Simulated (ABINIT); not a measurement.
Run report: LaRh$_{3}$B, positron calculation (part 1 of 2)

System: LaRh$_{3}$B (Pm-3m, 5 atoms in the cell).
Method: Kohn-Sham DFT of a periodic cell, LDA, JTH PAW LDA v2.0, no spin polarisation (ABINIT 10.8.3).

The structure derives from an entry of the Crystallography Open Database.

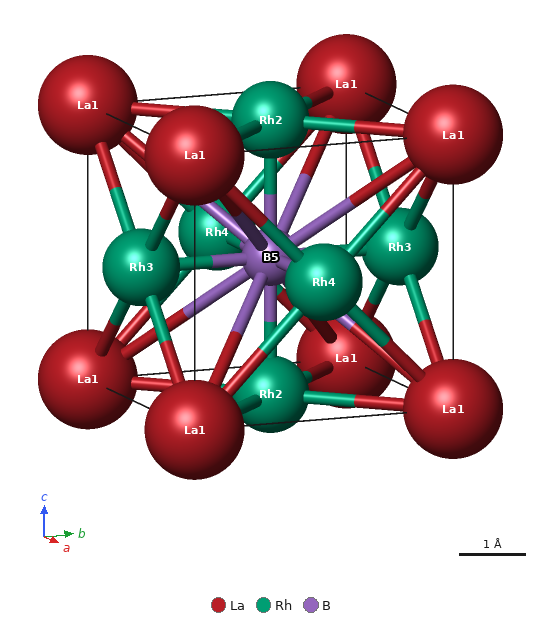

The structure as given in the input (ball-and-stick view of the cell of the calculation, seen slightly off an axis; atoms are numbered from 1 in the order of the input). An atom can appear more than once, as a periodic image.

**The input**
```
# Datasets
ndtset 2

# Pseudopotentials
pp_dirpath "./"
pseudos "La.LDA_PW-JTH.xml, Rh.LDA_PW-JTH.xml, B.LDA_PW-JTH.xml"

# Structure
acell 8.0162182207 8.0162182207 8.0162182207
rprim
     1.0000000000     0.0000000000     0.0000000000
     0.0000000000     1.0000000000     0.0000000000
     0.0000000000     0.0000000000     1.0000000000
ntypat 3
znucl 57 45 5
natom 5
typat 1 2 2 2 3
xred
            0.0            0.0            0.0
            1/2            1/2            0.0
            1/2            0.0            1/2
            0.0            1/2            1/2
            1/2            1/2            1/2

# Plane-wave basis
ecut 15.0
pawecutdg 30.0

# Exchange and correlation
ixc 7

# SCF cycle
nstep 80

# Output
iomode 3
prteig 0
prtebands 0
prtwf 0

# Dataset 1: electrons
kptopt1 1
ngkpt1 4 4 4
nshiftk1 1
shiftk1 0.0 0.0 0.0
nband1 42
occopt1 3
tsmear1 0.136 eV
tolvrs1 1.0e-10
prtden1 1

# Dataset 2: positron in the electrons' density
positron2 1
ixcpositron2 1
getden2 1
kptopt2 0
nkpt2 1
kpt2 0.0 0.0 0.0
nband2 1
occopt2 2
occ2 1.0
posocc2 1.0
toldfe2 1.0e-7
nline2 10
nnsclo2 2
optforces2 0
optstress2 0
prtden2 0
```

Hardware: 1 thread of Arm Neoverse V1, 112 GiB of memory available, shared host.

Run as:
```bash
abinit run.abi > log 2>&1
```

**What the program printed**
```
.Version 10.8.3 of ABINIT
 DATASET    1 : space group Pm -3 m (#221); Bravais cP (primitive cubic)
================================================================================
 Values of the parameters that define the memory need for DATASET  1.
     intxc =       0    ionmov =       0      iscf =      17    lmnmax =      32
     lnmax =       8     mgfft =      30  mpssoang =       4    mqgrid =    3001
     natom =       5  nloc_mem =       2    nspden =       1   nspinor =       1
    nsppol =       1      nsym =      48    n1xccc =       1    ntypat =       3
    occopt =       3   xclevel =       1
       mpw =        1442          nfft =       27000          nkpt =          10
 PAW method is used; the additional fine FFT grid is defined by:
   mgfftf=        40    nfftf =     64000
================================================================================
================================================================================

 DATASET    2 : space group Pm -3 m (#221); Bravais cP (primitive cubic)
================================================================================
 Values of the parameters that define the memory need for DATASET  2.
     intxc =       0    ionmov =       0      iscf =      17    lmnmax =      32
     lnmax =       8     mgfft =      30  mpssoang =       4    mqgrid =    3001
     natom =       5  nloc_mem =       2    nspden =       1   nspinor =       1
    nsppol =       1      nsym =      48    n1xccc =       1    ntypat =       3
    occopt =       2   xclevel =       1
       mpw =         683          nfft =       27000          nkpt =           1
 PAW method is used; the additional fine FFT grid is defined by:
   mgfftf=        40    nfftf =     64000
================================================================================
================================================================================

--------------------------------------------------------------------------------
------------- Echo of variables that govern the present computation ------------
--------------------------------------------------------------------------------
 -outvars: echo values of preprocessed input variables --------
            acell      8.0162182207E+00  8.0162182207E+00  8.0162182207E+00 Bohr
              amu      1.38905500E+02  1.02905500E+02  1.08110000E+01
             ecut      1.50000000E+01 Hartree
           getden1          0
           getden2          1
              ixc           7
           jdtset        1    2
           kptopt1          1
           kptopt2          0
         kptrlatt        4    0    0      0    4    0      0    0    4
          kptrlen1     3.20648729E+01
          kptrlen2     3.00000000E+01
            natom           5
            nband1         42
            nband2          1
           ndtset           2
            ngfft          30      30      30
          ngfftdg          40      40      40
             nkpt1         10
             nkpt2          1
            nline1          4
            nline2         10
           nnsclo1          0
           nnsclo2          2
            nstep          80
             nsym          48
           ntypat           3
           occopt1          3
           occopt2          2
        optforces1          2
        optforces2          0
        optstress1          1
        optstress2          0
        pawecutdg      3.00000000E+01 Hartree
         positron1          0
         positron2          1
           prtden1          1
           prtden2          0
        prtebands           0
           prteig           0
            prtwf           0
           shiftk1     0.00000000E+00  0.00000000E+00  0.00000000E+00
           shiftk2     5.00000000E-01  5.00000000E-01  5.00000000E-01
          spgroup         221
           toldfe1     0.00000000E+00 Hartree
           toldfe2     1.00000000E-07 Hartree
           tolvrs1     1.00000000E-10
           tolvrs2     0.00000000E+00
           tsmear1     4.99790782E-03 Hartree
           tsmear2     1.00000000E-02 Hartree
            typat      1  2  2  2  3
           useylm           1
           xangst      0.0000000000E+00  0.0000000000E+00  0.0000000000E+00
                       2.1209999986E+00  2.1209999986E+00  0.0000000000E+00
                       2.1209999986E+00  0.0000000000E+00  2.1209999986E+00
                       0.0000000000E+00  2.1209999986E+00  2.1209999986E+00
                       2.1209999986E+00  2.1209999986E+00  2.1209999986E+00
            xcart      0.0000000000E+00  0.0000000000E+00  0.0000000000E+00
                       4.0081091104E+00  4.0081091104E+00  0.0000000000E+00
                       4.0081091104E+00  0.0000000000E+00  4.0081091104E+00
                       0.0000000000E+00  4.0081091104E+00  4.0081091104E+00
                       4.0081091104E+00  4.0081091104E+00  4.0081091104E+00
             xred      0.0000000000E+00  0.0000000000E+00  0.0000000000E+00
                       5.0000000000E-01  5.0000000000E-01  0.0000000000E+00
                       5.0000000000E-01  0.0000000000E+00  5.0000000000E-01
                       0.0000000000E+00  5.0000000000E-01  5.0000000000E-01
                       5.0000000000E-01  5.0000000000E-01  5.0000000000E-01
            znucl       57.00000   45.00000    5.00000

================================================================================

 chkinp: Checking input parameters for consistency, jdtset=   1.

 chkinp: Checking input parameters for consistency, jdtset=   2.

================================================================================
== DATASET  1 ==================================================================

--- !DatasetInfo
iteration_state: {dtset: 1, }
dimensions: {natom: 5, nkpt: 10, mband: 42, nsppol: 1, nspinor: 1, nspden: 1, mpw: 1442, }
cutoff_energies: {ecut:  15.0, pawecutdg:  30.0, }
electrons: {nelect:   6.50000000E+01, charge:   0.00000000E+00, occopt:   3.00000000E+00, tsmear:   4.99790782E-03, }
meta: {optdriver: 0, ionmov: 0, optcell: 0, iscf: 17, paral_kgb: 0, }
...

 Exchange-correlation functional for the present dataset will be:
  LDA: Perdew-Wang 92 LSD fit to Ceperley-Alder data - ixc=7
  J.P.Perdew and Y.Wang, PRB 45, 13244 (1992)

 Real(R)+Recip(G) space primitive vectors, cartesian coordinates (Bohr,Bohr^-1):
 R(1)=  8.0162182  0.0000000  0.0000000  G(1)=  0.1247471  0.0000000  0.0000000
 R(2)=  0.0000000  8.0162182  0.0000000  G(2)=  0.0000000  0.1247471  0.0000000
 R(3)=  0.0000000  0.0000000  8.0162182  G(3)=  0.0000000  0.0000000  0.1247471
 Unit cell volume ucvol=  5.1512022E+02 bohr^3
 Angles (23,13,12)=  9.00000000E+01  9.00000000E+01  9.00000000E+01 degrees

 Coarse grid specifications (used for wave-functions):

 getcut: wavevector=  0.0000  0.0000  0.0000  ngfft=  30  30  30
         ecut(hartree)=     15.000   => boxcut(ratio)=   2.14655

 Fine grid specifications (used for densities):

 getcut: wavevector=  0.0000  0.0000  0.0000  ngfft=  40  40  40
         ecut(hartree)=     30.000   => boxcut(ratio)=   2.02379

--- Pseudopotential description ------------------------------------------------
- pspini: atom type   1  psp file is ./La.LDA_PW-JTH.xml
 Pseudopotential format is: paw10
 basis_size (lnmax)=  8 (lmn_size= 32), orbitals=   0   0   1   1   2   2   3   3
 Spheres core radius: rc_sph= 2.51647158
 Shapefunction is SIN type: shapef(r)=[sin(pi*r/rshp)/(pi*r/rshp)]**2
 Radius for shape functions =  1.95079210
 Compensation charge density is not taken into account in XC energy/potential

- pspini: atom type   2  psp file is ./Rh.LDA_PW-JTH.xml
 Pseudopotential format is: paw10
 basis_size (lnmax)=  6 (lmn_size= 18), orbitals=   0   0   1   1   2   2
 Spheres core radius: rc_sph= 2.21251062
 Shapefunction is SIN type: shapef(r)=[sin(pi*r/rshp)/(pi*r/rshp)]**2
 Radius for shape functions =  2.00372819
 Compensation charge density is not taken into account in XC energy/potential

- pspini: atom type   3  psp file is ./B.LDA_PW-JTH.xml
 Pseudopotential format is: paw10
 basis_size (lnmax)=  4 (lmn_size=  8), orbitals=   0   0   1   1
 Spheres core radius: rc_sph= 1.70616958
 Shapefunction is SIN type: shapef(r)=[sin(pi*r/rshp)/(pi*r/rshp)]**2
 Radius for shape functions =  1.40269776
 Compensation charge density is not taken into account in XC energy/potential

   8.61131641E+03                                ecore*ucvol(ha*bohr**3)
--------------------------------------------------------------------------------

================================================================================

--- !BeginCycle
iteration_state: {dtset: 1, }
solver: {iscf: 17, nstep: 80, nline: 4, wfoptalg: 10, }
tolerances: {tolvrs: 1.00E-10, }
...

     iter   Etot(hartree)      deltaE(h)  residm     nres2
 ETOT  1  -366.07295532224    -3.661E+02 3.003E+00 1.232E+02
 ETOT  2  -372.02277318069    -5.950E+00 4.924E-01 2.013E+02
 ETOT  3  -370.52409199294     1.499E+00 1.368E-01 2.923E+01
 ETOT  4  -370.37120511276     1.529E-01 3.119E-02 1.324E+01
 ETOT  5  -370.29831982629     7.289E-02 1.528E-02 7.443E+00
 ETOT  6  -370.21446667593     8.385E-02 9.630E-02 1.203E+00
 ETOT  7  -370.20204120802     1.243E-02 4.020E-02 9.220E-03
 ETOT  8  -370.20282344026    -7.822E-04 7.782E-02 3.125E-03
 ETOT  9  -370.20291847766    -9.504E-05 4.923E-03 9.484E-03
 ETOT 10  -370.20281072581     1.078E-04 1.966E-03 4.344E-04
 ETOT 11  -370.20281716120    -6.435E-06 1.368E-03 1.001E-04
 ETOT 12  -370.20281681543     3.458E-07 1.144E-03 2.345E-05
 ETOT 13  -370.20281658903     2.264E-07 7.763E-04 7.121E-06
 ETOT 14  -370.20281656233     2.670E-08 6.635E-04 3.469E-07
 ETOT 15  -370.20281656438    -2.050E-09 5.174E-04 2.178E-08
 ETOT 16  -370.20281656452    -1.448E-10 4.461E-03 2.450E-09
 ETOT 17  -370.20281656453    -1.819E-12 4.190E-04 4.151E-10
 ETOT 18  -370.20281656452     4.036E-12 2.104E-04 3.874E-12

 At SCF step   18       nres2   =  3.87E-12 < tolvrs=  1.00E-10 =>converged.

 Cartesian components of stress tensor (hartree/bohr^3)
  sigma(1 1)=  2.05238405E-04  sigma(3 2)=  0.00000000E+00
  sigma(2 2)=  2.05238405E-04  sigma(3 1)=  0.00000000E+00
  sigma(3 3)=  2.05238405E-04  sigma(2 1)=  0.00000000E+00

--- !ResultsGS
iteration_state: {dtset: 1, }
comment   : Summary of ground state results
lattice_vectors:
- [  8.0162182,   0.0000000,   0.0000000, ]
- [  0.0000000,   8.0162182,   0.0000000, ]
- [  0.0000000,   0.0000000,   8.0162182, ]
lattice_lengths: [   8.01622,    8.01622,    8.01622, ]
lattice_angles: [ 90.000,  90.000,  90.000, ] # degrees, (23, 13, 12)
lattice_volume:   5.1512022E+02
convergence: {deltae:  4.036E-12, res2:  3.874E-12, residm:  2.104E-04, diffor: null, }
etotal    :  -3.70202817E+02
entropy   :   0.00000000E+00
fermie    :   4.00438364E-01
cartesian_stress_tensor: # hartree/bohr^3
- [  2.05238405E-04,   0.00000000E+00,   0.00000000E+00, ]
- [  0.00000000E+00,   2.05238405E-04,   0.00000000E+00, ]
- [  0.00000000E+00,   0.00000000E+00,   2.05238405E-04, ]
pressure_GPa:  -6.0383E+00
xred      :
- [  0.0000E+00,   0.0000E+00,   0.0000E+00, La]
- [  5.0000E-01,   5.0000E-01,   0.0000E+00, Rh]
- [  5.0000E-01,   0.0000E+00,   5.0000E-01, Rh]
- [  0.0000E+00,   5.0000E-01,   5.0000E-01, Rh]
- [  5.0000E-01,   5.0000E-01,   5.0000E-01,  B]
cartesian_forces: # hartree/bohr
- [ -0.00000000E+00,  -0.00000000E+00,  -0.00000000E+00, ]
- [ -0.00000000E+00,  -0.00000000E+00,  -0.00000000E+00, ]
- [ -0.00000000E+00,  -0.00000000E+00,  -0.00000000E+00, ]
- [ -0.00000000E+00,  -0.00000000E+00,  -0.00000000E+00, ]
- [ -0.00000000E+00,  -0.00000000E+00,  -0.00000000E+00, ]
force_length_stats: {min:   0.00000000E+00, max:   0.00000000E+00, mean:   0.00000000E+00, }
...

 Integrated electronic density in atomic spheres:
 ------------------------------------------------
 Atom  Sphere_radius  Integrated_density
    1        2.51647          8.05524531
    2        2.21251         14.93021512
    3        2.21251         14.93021512
    4        2.21251         14.93021512
    5        1.70617          1.78988489

================================================================================

 ----iterations are completed or convergence reached----

 Mean square residual over all n,k,spin=   20.841E-07; max=  21.045E-05
 reduced coordinates (array xred) for    5 atoms
       0.000000000000      0.000000000000      0.000000000000
       0.500000000000      0.500000000000      0.000000000000
       0.500000000000      0.000000000000      0.500000000000
       0.000000000000      0.500000000000      0.500000000000
       0.500000000000      0.500000000000      0.500000000000
 rms dE/dt=  0.0000E+00; max dE/dt=  0.0000E+00; dE/dt below (all hartree)
    1       0.000000000000      0.000000000000      0.000000000000
    2       0.000000000000      0.000000000000      0.000000000000
    3       0.000000000000      0.000000000000      0.000000000000
    4       0.000000000000      0.000000000000      0.000000000000
    5       0.000000000000      0.000000000000      0.000000000000

 cartesian coordinates (angstrom) at end:
    1      0.00000000000000     0.00000000000000     0.00000000000000
    2      2.12099999857101     2.12099999857101     0.00000000000000
    3      2.12099999857101     0.00000000000000     2.12099999857101
    4      0.00000000000000     2.12099999857101     2.12099999857101
    5      2.12099999857101     2.12099999857101     2.12099999857101
```

Run time: the ABINIT run behind this (5 atoms in its input) took 40 s of wall time on one thread of Arm Neoverse V1. The machine was shared, so the time is rough.
